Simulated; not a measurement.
**Geometry relaxation of HfO2 (part 1 of 2)**

- system: HfO2 (P1, 24 atoms in the cell)
- method: DFT PBEsol, scalar-relativistic, plane waves, PAW, no spin polarisation

The structure derives from a Materials Project entry. It belongs to a series of runs on one base structure; here: the perfect supercell shaken and relaxed. Figures and captions count atoms from 1; the log counts them from 0 in places.

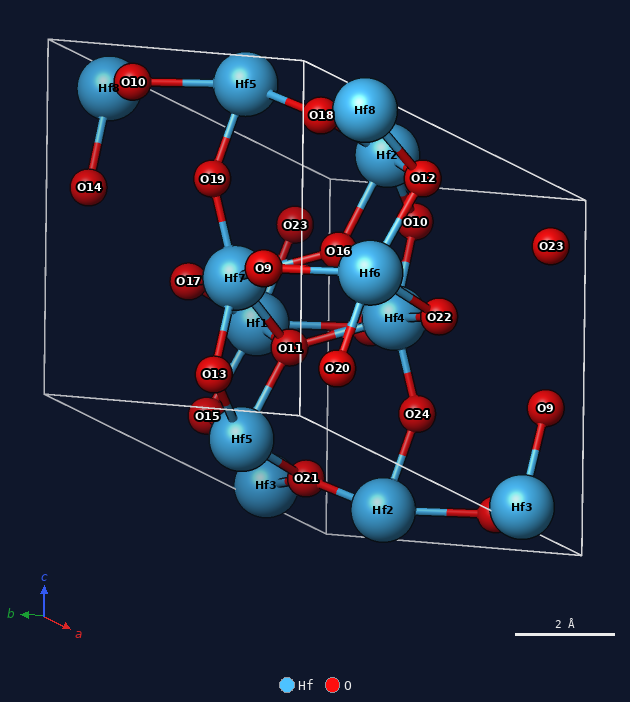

*The starting structure (ball-and-stick view of the cell of the calculation, seen at an oblique angle; atoms are numbered from 1 in the order of the input). An atom can appear more than once, as a periodic image.*

**Input file**
```yaml
crystal:
  lattice:
    - [4.2172845437, 0.0, 5.1949679113]
    - [-5.0956762395, 5.1770571806, 0.0019234373]
    - [-5.0956762395, -5.1770571806, 0.0019234373]
  atoms:
    - { symbol: Hf, position: [0.6899418225, 0.9368418901, 0.4748140483] }
    - { symbol: Hf, position: [0.7018717184, 0.4473495271, 0.9838270396] }
    - { symbol: Hf, position: [0.7976189603, 0.0116434754, 0.0562578399] }
    - { symbol: Hf, position: [0.7895217987, 0.5092432456, 0.5554214494] }
    - { symbol: Hf, position: [0.2979012722, 0.5567342083, 0.0176561374] }
    - { symbol: Hf, position: [0.2950833469, 0.0578340716, 0.5156544321] }
    - { symbol: Hf, position: [0.2134697851, 0.4948850995, 0.4423717248] }
    - { symbol: Hf, position: [0.2120763407, 0.993629776, 0.9451224875] }
    - { symbol: O, position: [0.9894762145, 0.1359784224, 0.4028996617] }
    - { symbol: O, position: [0.9728289003, 0.6379571642, 0.8912318285] }
    - { symbol: O, position: [0.5051300464, 0.6026290956, 0.3544026958] }
    - { symbol: O, position: [0.5249720603, 0.1121733373, 0.8682804664] }
    - { symbol: O, position: [0.0219030102, 0.362319481, 0.102809811] }
    - { symbol: O, position: [0.0244808441, 0.8625642794, 0.6001379292] }
    - { symbol: O, position: [0.4791378552, 0.8949779512, 0.1342922438] }
    - { symbol: O, position: [0.4802841581, 0.3884942687, 0.6305238108] }
    - { symbol: O, position: [0.3387549841, 0.816446682, 0.4621576036] }
    - { symbol: O, position: [0.3270820035, 0.2936716231, 0.9567949789] }
    - { symbol: O, position: [0.162732606, 0.5331399456, 0.6995746087] }
    - { symbol: O, position: [0.1647258153, 0.0386215028, 0.1955408896] }
    - { symbol: O, position: [0.6625299512, 0.7068181416, 0.0412706728] }
    - { symbol: O, position: [0.6607030025, 0.1923108799, 0.528039851] }
    - { symbol: O, position: [0.8447233384, 0.9633711306, 0.8124526319] }
    - { symbol: O, position: [0.8292881665, 0.4607108441, 0.3036531044] }
basis:
  ecutwfc: 420
  xc_grid: 2
kpoints:
  mp_grid: { grid: [2, 2, 2], shift: [0.5, 0.5, 0.5] }
hamiltonian:
  xc: pbesol
scf:
  occupations: { method: gaussian, width: 0.02 }
output:
  forces: true
  stress: false
  eigenvalues: true
relax:
  adjacent_minimum: "off"
  f_tol: 0.03
  max_steps: 25
```

Hardware: 8 threads of Arm Neoverse N1, 24 GiB of memory available, shared host.

Run as:
```bash
dft run input.yaml --threads 8 --pin off --max-ram 16384MiB --backend cpu --events-out ev --progress --plain --runs-dir out
```

**Log**
```
Engine: dft, aarch64-unknown-linux-gnu
Pseudopotentials: kind: paw
Pseudopotential: Hf, paw, valence charge 26, recommended cutoff 420 eV (normal), Hf.paw
Pseudopotential: O, paw, valence charge 6, recommended cutoff 420 eV (normal), O.paw
Functional definition: PBEsol
  exchange = pbesol_x
  correlation = pbesol_c
Crystal: 24 atoms, lattice volume = 274.177 Å³
Basis set: ecut = 420 eV, 5369 PW (Γ), exchange–correlation on 90×100×100 points (8 copies of the dense FFT grid, shifted against one another)
Bands: 183, of which v1, the nominal top of the filled ones, is band 152 counted from 1 (151 counted from 0)
Symmetry: 1 space group operations
Space group: P1 (ITA 1), of the structure as read, at distance tolerance 6.5e-5 Å
k-points: 4 of 8 (time reversal used)
Non-local potential: Hf, projectors of the file, l = 0: 3, l = 1: 2, l = 2: 2, l = 3: 3
Non-local potential: O, projectors of the file, l = 0: 2, l = 1: 2, l = 2: 1
PAW form: soft (Blöchl's): semilocal exchange-correlation on the pseudo side does not see the compensation charge
PAW frozen core: Hf, regenerated for the run's functional, and the local potential with it (the file was generated under x = pbe(κ = 0.804, μ = 0.2195149727645171), c = pbe(β = 0.06672455060314922))
PAW frozen core: O, regenerated for the run's functional, and the local potential with it (the file was generated under x = pbe(κ = 0.804, μ = 0.2195149727645171), c = pbe(β = 0.06672455060314922))
PAW one-centre angular grid: Hf, 590 points (default); XC on 64 Gauss nodes
PAW one-centre angular grid: O, 110 points (default); XC on 64 Gauss nodes
Initial density: superposition of atomic densities (neutral atoms: chi_scale 0, normalization atom), corrected by the library's trained network
Initial wavefunctions: pseudopotential atomic-orbital guess
Functional: x = pbesol(κ = 0.804, μ = 0.12345679012345678), c = pbesol(β = 0.046)
SCF iter   1: F=—  HF=-133801.708536 eV  |F-HF|=—  |Δ(HF+E_count)|=         —  Δρ=1.88e-2  dr2=7.90e-1  ethr=1.77e-3  ⟨swp⟩=6.0  Hψ=2237  notcnv=0  defer=74
preconditioner: auto → Resta (q_TF=auto, 2.776 Å⁻¹)  ε∞=5.5  [insulator: Δε(μ)=4.125 eV  Ē_g=18.011 eV  σ=0.020 eV  W_gap=1.00  n_scr=100 (ndim 8)  ℏωp=38.1 eV  f_vac=0.076  D(μ)=0.00/eV (n_scr^D=0)  ε∞_Penn≈5.5]
SCF iter   2: F=—  HF=-133801.509129 eV  |F-HF|=—  |Δ(HF+E_count)|=   1.99e-1  Δρ=3.06e-3  dr2=1.05e-2  ethr=2.60e-4  ⟨swp⟩=2.0  Hψ=1320  notcnv=0  defer=101
SCF iter   3: F=—  HF=-133801.509412 eV  |F-HF|=—  |Δ(HF+E_count)|=   2.84e-4  Δρ=1.56e-3  dr2=3.62e-3  ethr=3.44e-6  ⟨swp⟩=2.0  Hψ=1099  notcnv=0  defer=101
SCF iter   4: F=—  HF=-133801.510375 eV  |F-HF|=—  |Δ(HF+E_count)|=   9.63e-4  Δρ=6.65e-4  dr2=8.77e-4  ethr=1.19e-6  ⟨swp⟩=2.0  Hψ=1213  notcnv=0  defer=101
SCF iter   5: F=—  HF=-133801.510049 eV  |F-HF|=—  |Δ(HF+E_count)|=   3.26e-4  Δρ=1.61e-4  dr2=6.98e-5  ethr=2.88e-7  ⟨swp⟩=2.0  Hψ=1196  notcnv=0  defer=101
SCF iter   6: F=-133801.510071 eV  HF=-133801.510080 eV  |F-HF|=9.02e-6  |Δ(HF+E_count)|=   3.07e-5  Δρ=7.40e-5  dr2=1.35e-5  ethr=7.40e-9  ⟨swp⟩=10.2  Hψ=3384  notcnv=0
SCF 1 converged in 6 iterations: F = -133801.510071 eV  dr2 = 1.35e-5
  greatest PAW one-centre occupation: 0.999 electrons in one spin orbital (limit 2), on the Hf atom at site 0 (counted from 0), in its partial waves of l = 3
relax step   1: F+E_penalty+E_count = -133801.51007083 eV  Δ(F+E_penalty+E_count) = +0.000e0 eV  max|allowed force component| = 2.396e0 eV/Å  Δτ_max = 0.0000 Å  (6 SCF iters, dr2 threshold 2.25e-5 eV, accepted)
Initial density: handed on by an earlier stage of this run
Initial wavefunctions: those handed on with the density
iter 1 solved again at ethr=1.46e-4 eV; its pass at ethr=3.10e-3 eV (dr2=4.43e-1 eV) is discarded
SCF iter   1: F=—  HF=-133802.254946 eV  |F-HF|=—  |Δ(HF+E_count)|=         —  Δρ=1.69e-2  dr2=4.41e-1  ethr=1.46e-4  ⟨swp⟩=1.2  Hψ=2367  notcnv=0  defer=102
preconditioner: auto → Resta (q_TF=auto, 2.776 Å⁻¹)  ε∞=5.4  [insulator: Δε(μ)=4.249 eV  Ē_g=18.072 eV  σ=0.020 eV  W_gap=1.00  n_scr=100 (ndim 8)  ℏωp=38.1 eV  f_vac=0.073  D(μ)=0.00/eV (n_scr^D=0)  ε∞_Penn≈5.4]
SCF iter   2: F=—  HF=-133802.156844 eV  |F-HF|=—  |Δ(HF+E_count)|=   9.81e-2  Δρ=8.01e-3  dr2=7.92e-2  ethr=1.45e-4  ⟨swp⟩=3.0  Hψ=1223  notcnv=0  defer=102
SCF iter   3: F=—  HF=-133802.139433 eV  |F-HF|=—  |Δ(HF+E_count)|=   1.74e-2  Δρ=2.72e-3  dr2=1.21e-2  ethr=2.61e-5  ⟨swp⟩=2.2  Hψ=1301  notcnv=0  defer=102
SCF iter   4: F=—  HF=-133802.137652 eV  |F-HF|=—  |Δ(HF+E_count)|=   1.78e-3  Δρ=6.74e-4  dr2=9.84e-4  ethr=3.97e-6  ⟨swp⟩=2.5  Hψ=1113  notcnv=0  defer=102
SCF iter   5: F=—  HF=-133802.137729 eV  |F-HF|=—  |Δ(HF+E_count)|=   7.69e-5  Δρ=1.80e-4  dr2=1.09e-4  ethr=3.24e-7  ⟨swp⟩=2.0  Hψ=1072  notcnv=0  defer=102
SCF iter   6: F=—  HF=-133802.137714 eV  |F-HF|=—  |Δ(HF+E_count)|=   1.54e-5  Δρ=1.06e-4  dr2=3.30e-5  ethr=3.29e-8  ⟨swp⟩=9.8  Hψ=3702  notcnv=0
SCF iter   7: F=-133802.137708 eV  HF=-133802.137711 eV  |F-HF|=2.78e-6  |Δ(HF+E_count)|=   2.49e-6  Δρ=5.06e-5  dr2=7.21e-6  ethr=1.08e-8  ⟨swp⟩=5.0  Hψ=2548  notcnv=0
SCF 2 converged in 7 iterations: F = -133802.137708 eV  dr2 = 7.21e-6
relax step   2: F+E_penalty+E_count = -133802.13770831 eV  Δ(F+E_penalty+E_count) = -6.276e-1 eV  max|allowed force component| = 7.494e-1 eV/Å  Δτ_max = 0.1055 Å  (7 SCF iters, dr2 threshold 1.00e-4 eV, accepted)
SCF iter   1: F=—  HF=-133802.357975 eV  |F-HF|=—  |Δ(HF+E_count)|=         —  Δρ=1.01e-2  dr2=1.64e-1  ethr=4.44e-4  ⟨swp⟩=4.0  Hψ=1512  notcnv=0  defer=102
preconditioner: auto → Resta (q_TF=auto, 2.776 Å⁻¹)  ε∞=5.4  [insulator: Δε(μ)=4.305 eV  Ē_g=18.079 eV  σ=0.020 eV  W_gap=1.00  n_scr=100 (ndim 8)  ℏωp=38.1 eV  f_vac=0.072  D(μ)=0.00/eV (n_scr^D=0)  ε∞_Penn≈5.4]
SCF iter   2: F=—  HF=-133802.315278 eV  |F-HF|=—  |Δ(HF+E_count)|=   4.27e-2  Δρ=5.02e-3  dr2=3.57e-2  ethr=5.39e-5  ⟨swp⟩=2.0  Hψ=866  notcnv=0  defer=102
SCF iter   3: F=—  HF=-133802.304472 eV  |F-HF|=—  |Δ(HF+E_count)|=   1.08e-2  Δρ=1.11e-3  dr2=2.31e-3  ethr=1.17e-5  ⟨swp⟩=2.5  Hψ=1230  notcnv=0  defer=102
SCF iter   4: F=—  HF=-133802.304067 eV  |F-HF|=—  |Δ(HF+E_count)|=   4.04e-4  Δρ=3.67e-4  dr2=2.67e-4  ethr=7.60e-7  ⟨swp⟩=2.0  Hψ=1110  notcnv=0  defer=102
SCF iter   5: F=-133802.304016 eV  HF=-133802.304028 eV  |F-HF|=1.22e-5  |Δ(HF+E_count)|=   3.90e-5  Δρ=9.47e-5  dr2=2.40e-5  ethr=1.15e-8  ⟨swp⟩=10.2  Hψ=3702  notcnv=0
SCF 3 converged in 5 iterations: F = -133802.304016 eV  dr2 = 2.40e-5
  greatest PAW one-centre occupation: 0.999 electrons in one spin orbital (limit 2), on the Hf atom at site 5 (counted from 0), in its partial waves of l = 3
relax step   3: F+E_penalty+E_count = -133802.30401605 eV  Δ(F+E_penalty+E_count) = -1.663e-1 eV  max|allowed force component| = 3.900e-2 eV/Å  Δτ_max = 0.0600 Å  (5 SCF iters, dr2 threshold 3.51e-5 eV, accepted)
SCF iter   1: F=—  HF=-133802.304589 eV  |F-HF|=—  |Δ(HF+E_count)|=         —  Δρ=6.64e-4  dr2=5.92e-4  ethr=5.96e-6  ⟨swp⟩=2.0  Hψ=1344  notcnv=0  defer=102
preconditioner: auto → Resta (q_TF=auto, 2.776 Å⁻¹)  ε∞=5.4  [insulator: Δε(μ)=4.310 eV  Ē_g=18.073 eV  σ=0.020 eV  W_gap=1.00  n_scr=100 (ndim 8)  ℏωp=38.1 eV  f_vac=0.072  D(μ)=0.00/eV (n_scr^D=0)  ε∞_Penn≈5.4]
SCF iter   2: F=—  HF=-133802.304493 eV  |F-HF|=—  |Δ(HF+E_count)|=   9.56e-5  Δρ=3.47e-4  dr2=1.66e-4  ethr=1.95e-7  ⟨swp⟩=1.0  Hψ=844  notcnv=0  defer=102
SCF iter   3: F=—  HF=-133802.304463 eV  |F-HF|=—  |Δ(HF+E_count)|=   3.03e-5  Δρ=9.59e-5  dr2=2.02e-5  ethr=5.47e-8  ⟨swp⟩=2.0  Hψ=1206  notcnv=0  defer=102
SCF iter   4: F=—  HF=-133802.304518 eV  |F-HF|=—  |Δ(HF+E_count)|=   5.56e-5  Δρ=3.00e-5  dr2=2.42e-6  ethr=6.63e-9  ⟨swp⟩=2.0  Hψ=1229  notcnv=0  defer=102
SCF iter   5: F=—  HF=-133802.304518 eV  |F-HF|=—  |Δ(HF+E_count)|=   1.42e-7  Δρ=1.32e-5  dr2=4.31e-7  ethr=7.95e-10  ⟨swp⟩=2.0  Hψ=1077  notcnv=0  defer=102
SCF iter   6: F=-133802.304518 eV  HF=-133802.304518 eV  |F-HF|=1.86e-9  |Δ(HF+E_count)|=   2.41e-8  Δρ=5.14e-6  dr2=6.24e-8  ethr=3.29e-11  ⟨swp⟩=9.8  Hψ=3316  notcnv=0
SCF 4 converged in 6 iterations: F = -133802.304518 eV  dr2 = 6.24e-8
  greatest PAW one-centre occupation: 0.999 electrons in one spin orbital (limit 2), on the Hf atom at site 3 (counted from 0), in its partial waves of l = 3
relax step   4: F+E_penalty+E_count = -133802.30451841 eV  Δ(F+E_penalty+E_count) = -5.024e-4 eV  max|allowed force component| = 4.525e-3 eV/Å  Δτ_max = 0.0096 Å  (6 SCF iters, accepted)
```

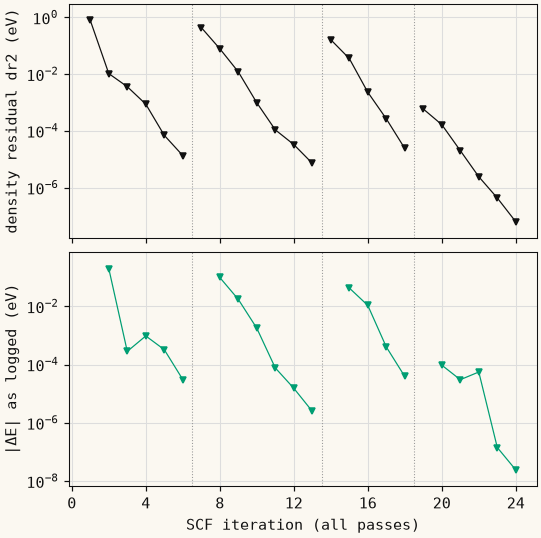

*Convergence of the self-consistent field: density residual dr2 and size of the energy change against the SCF iteration. The dotted lines part the SCF passes of the relaxation: geometry steps, rejected trials and re-solves on a re-selected basis.*

The passes take 6, 7, 5 and 6 iterations.

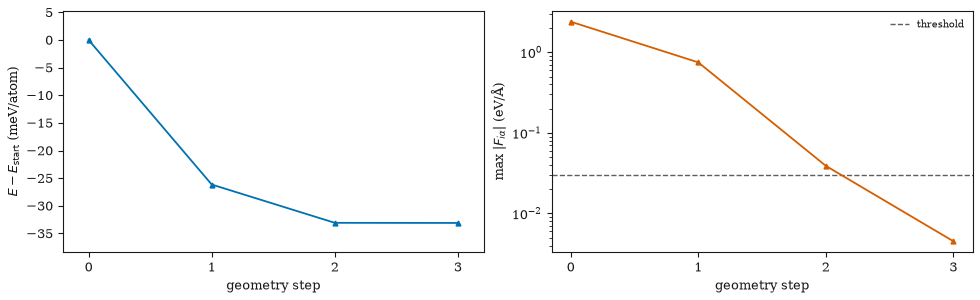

*Progress of the relaxation, step by step (the first geometry is step 0 here and step 1 in the log).*

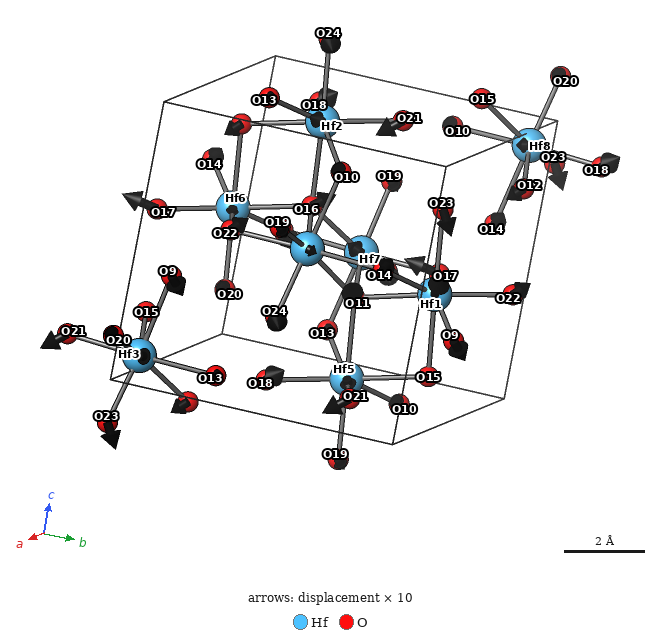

*The starting structure with the displacements as black arrows, magnified 10 times (ball-and-stick view of the cell of the calculation, with bonded neighbours outside it, seen slightly off an axis).*

Over 3 geometry steps the energy falls by 33.1 meV per atom. The largest force component goes from 2.4 to 0.0045 eV/Å. The atom that moves furthest is O17 (0.097 Å). By element the largest moves are O 0.097 Å, Hf 0.096 Å. The cell stays as it was. Among the contacts that change: Hf1–O23 2.165 → 2.039 Å, Hf1–O14 2.327 → 2.228 Å, Hf5–O11 2.141 → 2.231 Å, Hf8–O18 1.950 → 2.039 Å. Among the angles that change: Hf2–O16–Hf7 129.4° → 133.9°, Hf1–O17–Hf7 104.6° → 109.0°, Hf2–O18–Hf5 100.1° → 104.4°. The space group (tolerance 0.01 Å) goes from P1 (No. 1) to P2_1/c (No. 14). (Atoms are counted from 1 in the order of the input.)

```
SCF converged after 6 iterations
Free energy (F): -133802.304518 eV
Harris-Foulkes:  -133802.304518 eV  (|F-HF|=1.86e-9)
Internal energy: -133802.304518 eV  (E = F + TS)
E sigma→0 (E₀):  -133802.304518 eV
Fermi energy:    16.276164 eV
--- Per-component energies (eV) ---
  E_band       = 43.305873
  E_kinetic    = 6175.210759
  E_local      = -49013.481899  (includes V_loc(G=0)·N_el)
  E_nonlocal   = -9123.713199
  E_hartree    = 22416.806046
  E_xc         = -3548.384739
  E_vxc        = -3625.779884  (∫ρ·V_xc dr)
  E_paw        = -56894.984693  (= ΣΔE_a)
  E_vpaw       = 10797.419192  (= ΣTr[D̂ρ^β])
  E_aug_tail   = 0.039524  (compensation charges beyond the density's cutoff)
  E_ewald      = -43824.369657
  E_core_change = 10.573339  (= ΣΔE_core)
  E_smearing   = -0.000000  (= −TS)
  E_closure    = 0.000000  (closes the sum)
  Σ components = -133802.304518   (vs F -133802.304518, Δ=0.00e0)
--- Forces (eV/Å), atoms counted from 1 ---
  atom   1  Hf     0.00452343     0.00160823    -0.00192885
  atom   2  Hf     0.00417801    -0.00058569    -0.00014045
  atom   3  Hf    -0.00402548     0.00082989    -0.00143631
  atom   4  Hf    -0.00215105    -0.00066326    -0.00102782
  atom   5  Hf    -0.00148409    -0.00066761    -0.00036365
  atom   6  Hf    -0.00291306    -0.00174656     0.00165270
  atom   7  Hf     0.00241621     0.00063833     0.00186487
  atom   8  Hf     0.00245520    -0.00040539     0.00290228
  atom   9  O     -0.00113521    -0.00084871     0.00035103
  atom  10  O     -0.00060071    -0.00024938     0.00042486
  atom  11  O      0.00019385    -0.00147544    -0.00057039
  atom  12  O      0.00148816    -0.00178739    -0.00015172
  atom  13  O      0.00085386     0.00154444    -0.00110899
  atom  14  O      0.00068658     0.00161272    -0.00045451
  atom  15  O     -0.00217635     0.00124129     0.00034911
  atom  16  O     -0.00106836     0.00044547     0.00008949
  atom  17  O      0.00023305     0.00098347    -0.00243048
  atom  18  O      0.00095056    -0.00019275    -0.00192827
  atom  19  O     -0.00100333    -0.00051596     0.00131175
  atom  20  O      0.00013559    -0.00066404     0.00213647
  atom  21  O     -0.00186766     0.00074545     0.00290537
  atom  22  O     -0.00195681     0.00082666     0.00241350
  atom  23  O      0.00127487    -0.00106025    -0.00241054
  atom  24  O      0.00095605     0.00044155    -0.00242845
  max |Σ_I F_I| component: 5.51e-5 eV/Å
--- Band table (eV) ---
  k-point 0: bands = ["-46.0576", "-46.0566", "-46.0564", "-46.0510", "-46.0480", "-46.0426", "-46.0425", "-46.0414", "-15.1259", "-15.1101", "-15.1101", "-15.0737", "-15.0293", "-15.0267", "-15.0249", "-15.0248", "-14.9714", "-14.9653", "-14.9611", "-14.9610", "-14.8294", "-14.8068", "-14.8010", "-14.8010", "-14.7590", "-14.7589", "-14.7325", "-14.7290", "-14.7052", "-14.6841", "-14.6840", "-14.6833", "-3.0771", "-2.9855", "-2.9854", "-2.8633", "-2.4254", "-2.3391", "-2.3333", "-2.3331",
      "-2.0934", "-2.0569", "-2.0568", "-1.9011", "-1.8354", "-1.8012", "-1.7909", "-1.7907", "4.0439", "4.0464", "4.0495", "4.0495", "4.0545", "4.0561", "4.0562", "4.0564", "4.0606", "4.0629", "4.0629", "4.0634", "4.0685", "4.0729", "4.0730", "4.0736", "4.0745", "4.0752", "4.0753", "4.0802", "4.0838", "4.0839", "4.0839", "4.0840", "4.0859", "4.0861", "4.0862", "4.0869", "4.0890", "4.0922", "4.0923", "4.0958",
      "4.0959", "4.0960", "4.0964", "4.0982", "4.0987", "4.1048", "4.1050", "4.1063", "4.1086", "4.1104", "4.1106", "4.1126", "4.1201", "4.1201", "4.1272", "4.1293", "4.1370", "4.1374", "4.1375", "4.1423", "4.1539", "4.1610", "4.1622", "4.1622", "9.0977", "9.0978", "9.2156", "9.3181", "9.7234", "9.7477", "9.8579", "9.8580", "10.0143", "10.0406", "10.0409", "10.1190", "10.1309", "10.4096", "10.4098", "10.8008",
      "10.8046", "10.8852", "10.8854", "11.0265", "11.2554", "11.3080", "11.3082", "11.4110", "11.8020", "11.9253", "12.0921", "12.0925", "12.2409", "12.2414", "12.2574", "12.3706", "12.3775", "12.7717", "12.8617", "12.8618", "12.8840", "13.0880", "13.0883", "13.1745", "13.2405", "13.2942", "13.2944", "13.4531", "13.5008", "13.5010", "13.6502", "13.7795", "18.5798", "18.7604", "18.9357", "18.9361", "19.3938", "19.4454", "19.5520", "19.5521",
      "20.1262", "20.1714", "20.2413", "20.2414", "20.4468", "20.4471", "20.6147", "20.7275", "20.8484", "20.8485", "20.8996", "21.2035", "21.9317", "21.9891", "21.9892", "22.0842", "22.1257", "22.2180", "22.2182", "22.6791", "22.6792", "22.7351", "22.8687"]
```

Cost: the PBEsol relaxation behind this (24 atoms in its input) took 33 s on 8 threads of Arm Neoverse N1. The machine was shared, and the program was a development build.
